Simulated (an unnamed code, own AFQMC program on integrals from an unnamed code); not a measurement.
**CH2 (singlet): AFQMC on the coupled-cluster ladder as a fragment species, def2-TZVP**

How near does AFQMC come to the top of the ladder for CH2 (singlet)?

Program: unnamed code, Gaussian basis, and an in-house AFQMC program on its integrals; all values are calculated. Level of theory: def2-TZVP, frozen cores. These are calculated values, not measurements.

To be run: PBE (unrestricted); r2SCAN (unrestricted); PBE0 (unrestricted); B3LYP (unrestricted); wB97M-V (unrestricted); B2PLYP (unrestricted); CCSD(T) on RHF; CCSDT(Q) on RHF; CCSDTQ on RHF; CCSD(T) on RHF; CCSD(T) on RHF; Phaseless AFQMC, CISD trial on RHF; UHF; CCSD(T) on UHF; CCSDT(Q) on UHF; CCSDTQ on UHF; Phaseless AFQMC, CISD trial on UHF.

### 1 What is computed

The geometry is a PBE0/def2-SVP stationary point (not a proven minimum).

3 atoms, charge 0, spin multiplicity 1.

Atoms are counted from 1 here; the program's logs count them from 0.

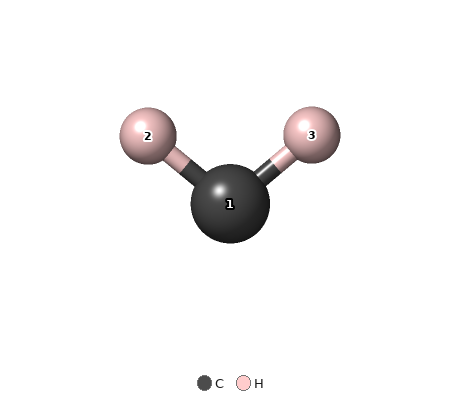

The geometry (carbon dark grey, hydrogen pink); atoms are numbered from 1 in the order of the file.

As a file:

```xyz
3
charge 0, multiplicity 1
C     0.0516    0.0367    0.0513
H    -0.5555    0.4709   -0.7866
H    -0.1882   -1.0530   -0.0685
```

### 2 PBE (unrestricted)

in.yaml reads:

```yaml
crystal:
  periodic: [false, false, false]
  atoms:
    - {symbol: C, position_ang: [0.051621, 0.036671, 0.051275]}
    - {symbol: H, position_ang: [-0.555530, 0.470895, -0.786645]}
    - {symbol: H, position_ang: [-0.188150, -1.053036, -0.068480]}
basis:
  gaussian: {orbitals: def2-TZVP}
magnetization: {spin_polarized: true, initial_magnetization: 0}
hamiltonian: {xc: {name: PBE}}
output: {orbitals: {seedname: orbitals}}
```

Run with:

```bash
> dft run in.yaml --threads 1 --pin off --events-out ev --progress --plain --max-ram 8192MiB --backend cpu
```

Standard output:

```text
Functional definition: PBE
  name "PBE"
  cite "Perdew, Burke & Ernzerhof, Phys. Rev. Lett. 77, 3865 (1996) doi:10.1103/PhysRevLett.77.3865"
  parent pbe
  parameter kappa = 0.804
  parameter beta = 0.06672455060314922
  exchange = pbe_x(kappa = kappa, mu = beta*pi^2/3)
  correlation = pbe_c(beta = beta)
268 factors; their error is unknown
mean field evaluation 1: about -1061.5328 eV, gradient 1.8e1 eV
mean field evaluation 2: about -1060.3305 eV, gradient 2.3e1 eV
mean field evaluation 4: about -1063.4123 eV, gradient 2.2e-1 eV
mean field evaluation 8: about -1063.3983 eV, gradient 3.9e-3 eV
mean field evaluation 16: about -1063.5078 eV, gradient 9.0e-1 eV
mean field evaluation 32: about -1063.3983 eV, gradient 9.7e-6 eV
mean field -1063.67347412 eV, -39.0892791901 hartree, gradient 1.3e-5 eV, S^2 0.625614; 4 other end points of the search recorded, 0 dependent functions left out
reference -1063.67350288 eV, -39.0892802471 hartree; 4, 4 occupied and 39, 39 virtual orbitals, 268 factors
Total energy: -1063.67350288 eV, -39.0892802471 hartree
```

It took 1.3 s on 1 thread of AMD EPYC 7R13 (Zen 3), shared host; peak memory 1.6 GiB.

From the report: ⟨S²⟩ of the determinant 0.626 (pure singlet: 0.00). The determinant is far from a pure spin state, so its energy mixes those of several spin states (harmless only where they are near-degenerate, as at dissociation).

### 3 r2SCAN (unrestricted)

Changes to in.yaml since step 2:

```diff
@@ -9,3 +9,2 @@
 magnetization: {spin_polarized: true, initial_magnetization: 0}
-hamiltonian: {xc: {name: PBE}}
-output: {orbitals: {seedname: orbitals}}
+hamiltonian: {xc: {name: r2SCAN}}
```

Same command.

Standard output:

```text
Functional definition: r2SCAN
  name "r2SCAN"
  cite "Furness, Kaplan, Ning, Perdew & Sun, J. Phys. Chem. Lett. 11, 8208 (2020) doi:10.1021/acs.jpclett.0c02405"
  cite "Furness, Kaplan, Ning, Perdew & Sun, J. Phys. Chem. Lett. 11, 9248 (2020) doi:10.1021/acs.jpclett.0c03077"
  parent r2scan
  parameter k0 = 0.174
  parameter k1 = 0.065
  parameter a1 = 4.9479
  exchange = r2scan_x(k0 = k0, k1 = k1, a1 = a1)
  correlation = r2scan_c
268 factors; their error is unknown
mean field evaluation 1: about -1062.9490 eV, gradient 1.5e1 eV
mean field evaluation 2: about -1062.8051 eV, gradient 1.6e1 eV
mean field evaluation 4: about -1064.2524 eV, gradient 1.4e-1 eV
mean field evaluation 8: about -1064.2387 eV, gradient 1.8e-2 eV
mean field evaluation 16: about -1064.6631 eV, gradient 1.7e0 eV
mean field evaluation 32: about -1064.2387 eV, gradient 9.7e-6 eV
mean field -1064.69876024 eV, -39.1269577601 hartree, gradient 2.5e-5 eV, S^2 0.717292; 6 other end points of the search recorded, 0 dependent functions left out
reference -1064.69876906 eV, -39.1269580844 hartree; 4, 4 occupied and 39, 39 virtual orbitals, 268 factors
Total energy: -1064.69876906 eV, -39.1269580844 hartree
```

Run time: 2.2 s. Hardware: 1 thread of AMD EPYC 7R13 (Zen 3), shared host; peak memory 1.6 GiB.

From the report: ⟨S²⟩ of the determinant 0.717 (pure singlet: 0.00). The determinant is far from a pure spin state, so its energy mixes those of several spin states (harmless only where they are near-degenerate, as at dissociation).

### 4 PBE0 (unrestricted)

Changes to in.yaml since step 3:

```diff
@@ -9,2 +9,3 @@
 magnetization: {spin_polarized: true, initial_magnetization: 0}
-hamiltonian: {xc: {name: r2SCAN}}
+hamiltonian: {xc: {name: PBE0}}
+output: {orbitals: {seedname: orbitals}}
```

Launched as before.

Standard output:

```text
Functional definition: PBE0
  name "PBE0"
  cite "Adamo & Barone, J. Chem. Phys. 110, 6158 (1999) doi:10.1063/1.478522"
  cite "Perdew, Burke & Ernzerhof, Phys. Rev. Lett. 77, 3865 (1996) doi:10.1103/PhysRevLett.77.3865"
  parent pbe
  parameter a = 0.25
  parameter kappa = 0.804
  parameter beta = 0.06672455060314922
  exchange = (1 - a)*pbe_x(kappa = kappa, mu = beta*pi^2/3) + a*exact_x
  correlation = pbe_c(beta = beta)
268 factors; their error is unknown
mean field evaluation 1: about -1062.7369 eV, gradient 1.3e1 eV
mean field evaluation 2: about -1062.9381 eV, gradient 1.1e1 eV
mean field evaluation 4: about -1063.6228 eV, gradient 4.8e-2 eV
mean field evaluation 8: about -1063.6131 eV, gradient 2.2e-3 eV
mean field evaluation 16: about -1063.9149 eV, gradient 9.8e-3 eV
mean field evaluation 32: about -1063.7639 eV, gradient 2.6e0 eV
mean field -1063.91442027 eV, -39.0981337977 hartree, gradient 2.2e-5 eV, S^2 0.636262; 4 other end points of the search recorded, 0 dependent functions left out
reference -1063.91444128 eV, -39.0981345700 hartree; 4, 4 occupied and 39, 39 virtual orbitals, 268 factors
Total energy: -1063.91444128 eV, -39.0981345700 hartree
```

It took 0.92 s on 1 thread of AMD EPYC 7R13 (Zen 3), shared host; peak memory 1.6 GiB.

From the report: ⟨S²⟩ of the determinant 0.636 (pure singlet: 0.00). The determinant is far from a pure spin state, so its energy mixes those of several spin states (harmless only where they are near-degenerate, as at dissociation).

### 5 B3LYP (unrestricted)

Changes to in.yaml since step 4:

```diff
@@ -9,3 +9,2 @@
 magnetization: {spin_polarized: true, initial_magnetization: 0}
-hamiltonian: {xc: {name: PBE0}}
-output: {orbitals: {seedname: orbitals}}
+hamiltonian: {xc: {name: B3LYP}}
```

Same command.

Standard output (excerpt; [...] marks lines left out):

```text
Functional definition: B3LYP
  name "B3LYP"
  cite "Stephens, Devlin, Chabalowski & Frisch, J. Phys. Chem. 98, 11623 (1994) doi:10.1021/j100096a001"
  cite "Becke, Phys. Rev. A 38, 3098 (1988) doi:10.1103/PhysRevA.38.3098"
  cite "Lee, Yang & Parr, Phys. Rev. B 37, 785 (1988) doi:10.1103/PhysRevB.37.785"
  cite "Vosko, Wilk & Nusair, Can. J. Phys. 58, 1200 (1980) doi:10.1139/p80-159"
[...]
268 factors; their error is unknown
[...]
mean field -1065.52867498 eV, -39.1574565643 hartree, gradient 6.8e-5 eV, S^2 0.553131; 3 other end points of the search recorded, 0 dependent functions left out
reference -1065.52885830 eV, -39.1574633010 hartree; 4, 4 occupied and 39, 39 virtual orbitals, 268 factors
Total energy: -1065.52885830 eV, -39.1574633010 hartree
```

Run time: 0.85 s. Hardware: 1 thread of AMD EPYC 7R13 (Zen 3), shared host; peak memory 1.6 GiB.

From the report: ⟨S²⟩ of the determinant 0.553 (pure singlet: 0.00). The determinant is far from a pure spin state, so its energy mixes those of several spin states (harmless only where they are near-degenerate, as at dissociation).

### 6 wB97M-V (unrestricted)

Changes to in.yaml since step 5:

```diff
@@ -9,2 +9,3 @@
 magnetization: {spin_polarized: true, initial_magnetization: 0}
-hamiltonian: {xc: {name: B3LYP}}
+hamiltonian: {xc: {name: wB97M-V}}
+output: {orbitals: {seedname: orbitals}}
```

Same command.

Standard output (excerpt; [...] marks lines left out):

```text
Functional definition: wB97M-V
  name "wB97M-V"
  cite "Mardirossian & Head-Gordon, J. Chem. Phys. 144, 214110 (2016) doi:10.1063/1.4952647"
  cite "Becke, J. Chem. Phys. 107, 8554 (1997) doi:10.1063/1.475007"
  cite "Vydrov & Van Voorhis, J. Chem. Phys. 133, 244103 (2010) doi:10.1063/1.3521275"
  # Of w^i u^j: cxij and so on, Table III.
[...]
  gx(w, u) = 1 - cx + cx01*u + cx10*w
  gss(w, u) = css00 + css04*u^4 + css10*w + css20*w^2 + css43*w^4*u^3
  gos(w, u) = cos00 + cos10*w + (cos20 + cos21*u)*w^2 + (cos60 + cos61*u)*w^6
[...]
      + integral(e_c_pw_mod_opposite_spin*gos(b97_w_opposite, b97_u_opposite)) + vv10(b, c)
268 factors; their error is unknown
81 factors; integrals over basis functions are off by at most 1.1e-5 eV
[...]
mean field -1064.59588851 eV, -39.1231772937 hartree, gradient 1.1e-5 eV, S^2 0.290354; 4 other end points of the search recorded, 0 dependent functions left out
reference -1064.59591768 eV, -39.1231783656 hartree; 4, 4 occupied and 39, 39 virtual orbitals, 268 factors
Total energy: -1064.59591768 eV, -39.1231783656 hartree
```

It took 3.7 s on 1 thread of AMD EPYC 7R13 (Zen 3), shared host; peak memory 1.6 GiB.

From the report: ⟨S²⟩ of the determinant 0.290 (pure singlet: 0.00).

### 7 B2PLYP (unrestricted)

Changes to in.yaml since step 6:

```diff
@@ -9,3 +9,3 @@
 magnetization: {spin_polarized: true, initial_magnetization: 0}
-hamiltonian: {xc: {name: wB97M-V}}
-output: {orbitals: {seedname: orbitals}}
+hamiltonian: {xc: {name: B2PLYP}}
+correlation: {electrons: outside_noble_gas}
```

The command is unchanged.

Standard output (excerpt; [...] marks lines left out):

```text
Functional definition: B2PLYP
  name "B2PLYP"
  cite "Grimme, J. Chem. Phys. 124, 034108 (2006) doi:10.1063/1.2148954"
  cite "Becke, Phys. Rev. A 38, 3098 (1988) doi:10.1103/PhysRevA.38.3098"
  cite "Lee, Yang & Parr, Phys. Rev. B 37, 785 (1988) doi:10.1103/PhysRevB.37.785"
[...]
298 factors; integrals over basis functions are off by at most 9.5e-4 eV
[...]
mean field -1063.17844520 eV, -39.0710872130 hartree, gradient 2.5e-6 eV, S^2 0.612785; 3 other end points of the search recorded, 0 dependent functions left out
1 core orbitals not correlated: weight in the atoms' cores, before any rotation towards them, 1.000 or more for the frozen orbitals, at most 0.000 for the correlated occupied ones
reference -1063.17856000 eV, -39.0710914315 hartree; 3, 3 occupied and 39, 39 virtual orbitals, 298 factors
second order -3.99247392 eV of doubles, -0.00000000 eV of singles
Total energy: -1064.25652795 eV, -39.1107060234 hartree
```

Wall time 1.1 s (1 thread of AMD EPYC 7R13 (Zen 3), shared host); peak memory 1.6 GiB.

From the report: ⟨S²⟩ of the determinant 0.613 (pure singlet: 0.00). The determinant is far from a pure spin state, so its energy mixes those of several spin states (harmless only where they are near-degenerate, as at dissociation).

### 8 CCSD(T) on RHF

Changes to in.yaml since step 7:

```diff
@@ -8,4 +8,3 @@
   gaussian: {orbitals: def2-TZVP}
-magnetization: {spin_polarized: true, initial_magnetization: 0}
-hamiltonian: {xc: {name: B2PLYP}}
-correlation: {electrons: outside_noble_gas}
+magnetization: {spin_polarized: false}
+correlation: {method: ccsd_t, electrons: outside_noble_gas, hamiltonian_folder: ham}
```

Run with:

```bash
> dft run in.yaml --threads 1 --pin off --events-out ev --progress --plain --max-ram 24576MiB --backend cuda --devices 0, --max-vram 18GiB
```

Standard output (excerpt; [...] marks lines left out):

```text
Functional definition: HF
  name "HF"
  cite "Fock, Z. Phys. 61, 126 (1930) doi:10.1007/BF01340294"
  parent pbe
[...]
298 factors; integrals over basis functions are off by at most 9.5e-4 eV
[...]
mean field -1058.30875920 eV, -38.8921295533 hartree, gradient 1.6e-6 eV, S^2 0.000000; 0 other end points of the search recorded, 0 dependent functions left out; unrestricted orbitals would lower it
1 core orbitals not correlated: weight in the atoms' cores, before any rotation towards them, 1.000 or more for the frozen orbitals, at most 0.000 for the correlated occupied ones
reference -1058.30875920 eV, -38.8921295533 hartree; 3, 3 occupied and 39, 39 virtual orbitals, 298 factors
second order -3.61710321 eV of doubles, -0.00000000 eV of singles
cycle   1  -4.10228234 eV  change   -4.9e-1 eV  update   5.1e-2
[...]
cycle  10  -4.34193180 eV  change   -4.6e-6 eV  update   4.3e-6
perturbative correction -0.12401157 eV, -0.0045573413 hartree
Total energy: -1062.77470258 eV, -39.0562499453 hartree
```

Wall time 13 s (1 × NVIDIA H100 80GB HBM3 with 1 thread of AMD EPYC 7R13 (Zen 3), shared host); peak host memory 1.6 GiB.

From the report: correlation -4.4659 eV; T1 0.009; largest double amplitude 0.12.

This run also writes the integrals to the folder ham.

### 9 CCSDT(Q) on RHF

Changes to in.yaml since step 8:

```diff
@@ -9,2 +9,2 @@
 magnetization: {spin_polarized: false}
-correlation: {method: ccsd_t, electrons: outside_noble_gas, hamiltonian_folder: ham}
+correlation: {method: ccsdt_q, electrons: outside_noble_gas}
```

The command is unchanged.

Standard output (excerpt; [...] marks lines left out):

```text
Functional definition: HF
  name "HF"
  cite "Fock, Z. Phys. 61, 126 (1930) doi:10.1007/BF01340294"
  parent pbe
[...]
574 factors; integrals over basis functions are off by at most 2.1e-7 eV
[...]
mean field -1058.30875753 eV, -38.8921294918 hartree, gradient 1.6e-6 eV, S^2 0.000000; 0 other end points of the search recorded, 0 dependent functions left out; unrestricted orbitals would lower it
1 core orbitals not correlated: weight in the atoms' cores, before any rotation towards them, 1.000 or more for the frozen orbitals, at most 0.000 for the correlated occupied ones
reference -1058.30875753 eV, -38.8921294918 hartree; 3, 3 occupied and 39, 39 virtual orbitals, 574 factors
second order -3.61712646 eV of doubles, -0.00000000 eV of singles
cycle   1  -4.10228630 eV  change   -4.9e-1 eV  update   5.6e-2
[...]
cycle  15  -4.48824134 eV  change    9.2e-8 eV  update   1.5e-7
perturbative correction -0.00485205 eV, -0.0001783097 hartree
Total energy: -1062.80185092 eV, -39.0572476285 hartree
```

It took 14 s on 1 × NVIDIA H100 80GB HBM3 with 1 thread of AMD EPYC 7R13 (Zen 3), shared host; peak host memory 1.6 GiB.

From the report: correlation -4.4931 eV; T1 0.010; largest double amplitude 0.15.

### 10 CCSDTQ on RHF

Changes to in.yaml since step 9:

```diff
@@ -9,2 +9,2 @@
 magnetization: {spin_polarized: false}
-correlation: {method: ccsdt_q, electrons: outside_noble_gas}
+correlation: {method: ccsdtq, electrons: outside_noble_gas}
```

Launched as before.

Standard output (excerpt; [...] marks lines left out):

```text
Functional definition: HF
  name "HF"
  cite "Fock, Z. Phys. 61, 126 (1930) doi:10.1007/BF01340294"
  parent pbe
[...]
574 factors; integrals over basis functions are off by at most 2.1e-7 eV
[...]
mean field -1058.30875753 eV, -38.8921294918 hartree, gradient 1.6e-6 eV, S^2 0.000000; 0 other end points of the search recorded, 0 dependent functions left out; unrestricted orbitals would lower it
1 core orbitals not correlated: weight in the atoms' cores, before any rotation towards them, 1.000 or more for the frozen orbitals, at most 0.000 for the correlated occupied ones
reference -1058.30875753 eV, -38.8921294918 hartree; 3, 3 occupied and 39, 39 virtual orbitals, 574 factors
second order -3.61712646 eV of doubles, -0.00000000 eV of singles
cycle   1  -4.10228630 eV  change   -4.9e-1 eV  update   5.6e-2
[...]
cycle  15  -4.49392770 eV  change    5.0e-7 eV  update   4.1e-7
Total energy: -1062.80268523 eV, -39.0572782886 hartree
```

Wall time 19 s (1 × NVIDIA H100 80GB HBM3 with 1 thread of AMD EPYC 7R13 (Zen 3), shared host); peak host memory 1.6 GiB.

From the report: correlation -4.4939 eV; T1 0.010; largest double amplitude 0.15.

### 11 CCSD(T) on RHF

Changes to in.yaml since step 10:

```diff
@@ -7,4 +7,4 @@
 basis:
-  gaussian: {orbitals: def2-TZVP}
+  gaussian: {orbitals: def2-TZVPP}
 magnetization: {spin_polarized: false}
-correlation: {method: ccsdtq, electrons: outside_noble_gas}
+correlation: {method: ccsd_t, electrons: outside_noble_gas}
```

The command is unchanged.

Standard output (excerpt; [...] marks lines left out):

```text
Functional definition: HF
  name "HF"
  cite "Fock, Z. Phys. 61, 126 (1930) doi:10.1007/BF01340294"
  parent pbe
[...]
342 factors; integrals over basis functions are off by at most 7.9e-4 eV
[...]
mean field -1058.32776258 eV, -38.8928279146 hartree, gradient 2.1e-6 eV, S^2 0.000000; 0 other end points of the search recorded, 0 dependent functions left out; unrestricted orbitals would lower it
1 core orbitals not correlated: weight in the atoms' cores, before any rotation towards them, 1.000 or more for the frozen orbitals, at most 0.000 for the correlated occupied ones
reference -1058.32776258 eV, -38.8928279146 hartree; 3, 3 occupied and 55, 55 virtual orbitals, 342 factors
second order -3.76337786 eV of doubles, -0.00000000 eV of singles
cycle   1  -4.22943362 eV  change   -4.7e-1 eV  update   5.0e-2
[...]
cycle  10  -4.46601582 eV  change   -6.6e-6 eV  update   4.7e-6
perturbative correction -0.13132397 eV, -0.0048260670 hartree
Total energy: -1062.92510238 eV, -39.0617770360 hartree
```

It took 9.5 s on 1 × NVIDIA H100 80GB HBM3 with 1 thread of AMD EPYC 7R13 (Zen 3), shared host; peak host memory 1.6 GiB.

From the report: correlation -4.5973 eV; T1 0.009; largest double amplitude 0.12.

### 12 CCSD(T) on RHF

Changes to in.yaml since step 11:

```diff
@@ -7,3 +7,3 @@
 basis:
-  gaussian: {orbitals: def2-TZVPP}
+  gaussian: {orbitals: "def2-QZVPP.json"}
 magnetization: {spin_polarized: false}
```

Launched as before.

Standard output (excerpt; [...] marks lines left out):

```text
Functional definition: HF
  name "HF"
  cite "Fock, Z. Phys. 61, 126 (1930) doi:10.1007/BF01340294"
  parent pbe
[...]
694 factors; integrals over basis functions are off by at most 6.3e-4 eV
[...]
mean field -1058.38243577 eV, -38.8948371171 hartree, gradient 1.8e-6 eV, S^2 0.000000; 0 other end points of the search recorded, 0 dependent functions left out; unrestricted orbitals would lower it
1 core orbitals not correlated: weight in the atoms' cores, before any rotation towards them, 1.000 or more for the frozen orbitals, at most 0.000 for the correlated occupied ones
reference -1058.38243577 eV, -38.8948371171 hartree; 3, 3 occupied and 113, 113 virtual orbitals, 694 factors
second order -4.03139669 eV of doubles, -0.00000000 eV of singles
cycle   1  -4.43546967 eV  change   -4.0e-1 eV  update   5.0e-2
[...]
cycle  11  -4.67020290 eV  change    3.3e-7 eV  update   2.0e-6
perturbative correction -0.14667359 eV, -0.0053901550 hartree
Total energy: -1063.19931225 eV, -39.0718540630 hartree
```

Wall time 7 s (1 × NVIDIA H100 80GB HBM3 with 1 thread of AMD EPYC 7R13 (Zen 3), shared host); peak host memory 1.6 GiB.

From the report: correlation -4.8169 eV; T1 0.009; largest double amplitude 0.11.

(Part 1 of 2 ends here.)
